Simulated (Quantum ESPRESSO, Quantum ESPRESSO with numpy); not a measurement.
# CaS (Oldhamite): hole mobility, acoustic against temperature, fitted and tested on a withheld row

The database entry behind the starting cell differs from later determinations by our own check (0.1 to 0.3 % short, probably kX units), so it need not match the best structure at ambient conditions.

System: CaS (Oldhamite), 1 Ca and 1 S in the cell, space group Fm-3m. Cell as run: a = 4.021, b = 4.021, c = 4.021 Å, angles 60.0, 60.0, 60.0°, 2 atoms. From the study “What limits the mobility in CaS (Oldhamite)”.

Method: DFT PBE, scalar-relativistic, plane waves, GBRV ultrasoft pseudopotentials (Quantum ESPRESSO 7.5). Settings shared by all rows: cutoff 40 Ry, fixed occupations. The relaxation-time mobilities include in-scattering, computed again from the inputs after a first pass without it. The continuum model cannot tell whether a carrier traps itself on a few atoms, as holes do in many halides and oxides. Two models stand side by side: the polaron model dresses the carrier and counts polar modes alone, while the relaxation-time model keeps the bare mass and adds acoustic and impurity scattering, so their mobilities need not agree. Hellwarth's formula also reads low where kT is well under the phonon energy, by about 3kT/2ħω. These are closed-form models on parabolic, isotropic bands, good for trends.

Models at n = N_ionised = 1e16 cm^-3; no intervalley or optical deformation scattering.

Computed values, one withheld:

```
temperature (K)  hole mobility, acoustic (cm²/Vs)
            100                              2300
            150                              1250
            200                               815
            300                               443
            400                               288
            500                               206
            700                                 ?
```

Q: Fit the rows given and predict the hole mobility, acoustic at temperature = 700 K.

**Law.** Phonon-limited mobilities often follow a power of the temperature over a limited range, a straight line of ln μ against ln T. Only rows from 200 K up are used. In symbols, ln μ = c0 + c1 ln T, with hole mobility, acoustic in cm²/Vs.

**Fit.** Least squares on 4 rows: the means are 5.80205 for ln T and 5.94693 for ln μ; the sums about the means are Sxx = 0.469506 and Sxy = -0.704553. So c1 = Sxy/Sxx = -1.5006 and c0 = 5.94693 − c1 × 5.80205 = 14.654.

```
temperature (K)    ln T    ln μ  computed    fit  computed − fit
            200  5.2983  6.7032       815  815.1            -0.1
            300  5.7038  6.0936       443  443.6            -0.6
            400  5.9915  5.6630       288  288.1            -0.1
            500  6.2146  5.3279       206  206.1            -0.1
```

The exponent is c1 = -1.5, so μ goes as T^-1.5 over this range. This recovers the T^(−3/2) law that the deformation-potential formula has built in.

**Prediction.** At temperature = 700 K, ln T = 6.5511, the fit gives ln μ = 4.8234, so the law predicts 124.4 cm²/Vs. The computed value is 124 cm²/Vs, within one unit of its last digit of the prediction. The row lies beyond the fitted rows, so this is an extrapolation.

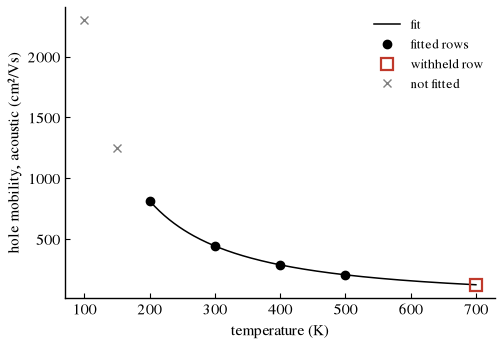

The rows, the fitted law and the withheld row.

Wall times in the study that this comes from, which may hold more runs than are used here (PBE, CaS, 2 atoms, cutoff 40 Ry), on shared hosts:

| program | run | k-mesh | dense mesh | hardware | runs | wall time |
| --- | --- | --- | --- | --- | --- | --- |
| Quantum ESPRESSO's pw.x | SCF | 6×6×6 | – | 4 MPI ranks of Arm Neoverse V2 | 7 | 2.3 to 3.4 s each |
| Quantum ESPRESSO's pw.x | SCF | 8×8×8 | – | 4 MPI ranks of Arm Neoverse V2 | 1 | 3.9 s |
| Quantum ESPRESSO's pw.x | states at fixed density | 20×20×20 | 20×20×20 | 4 MPI ranks of Arm Neoverse V2 | 1 | 10 s |
| Quantum ESPRESSO's pw.x | bands at fixed density | – | – | 4 MPI ranks of Arm Neoverse V2 | 8 | 1.1 to 5.3 s each |
| Quantum ESPRESSO's ph.x | phonons by linear response | 8×8×8 | – | 4 MPI ranks of Arm Neoverse V2 | 1 | 38 s |
| Quantum ESPRESSO's dynmat.x | zone-centre modes, IR and Raman | 8×8×8 | – | 1 thread of Arm Neoverse V2 | 2 | 0.47 s each |

Each time is that of one step. Some steps read the files of earlier runs, which need not all be listed here.

[Launcher and loader lines and one remark on files are left out of these logs.]

[Logs are printed without paths, hosts, clocks, repeated set-up lines and the standing remarks that a program may print on its own settings, such as how far it seeks lower states.]

[Hosts, paths, dates, database ids (printed as entryN), source tags and the programs' standing remarks are cut or masked in the printed files.]
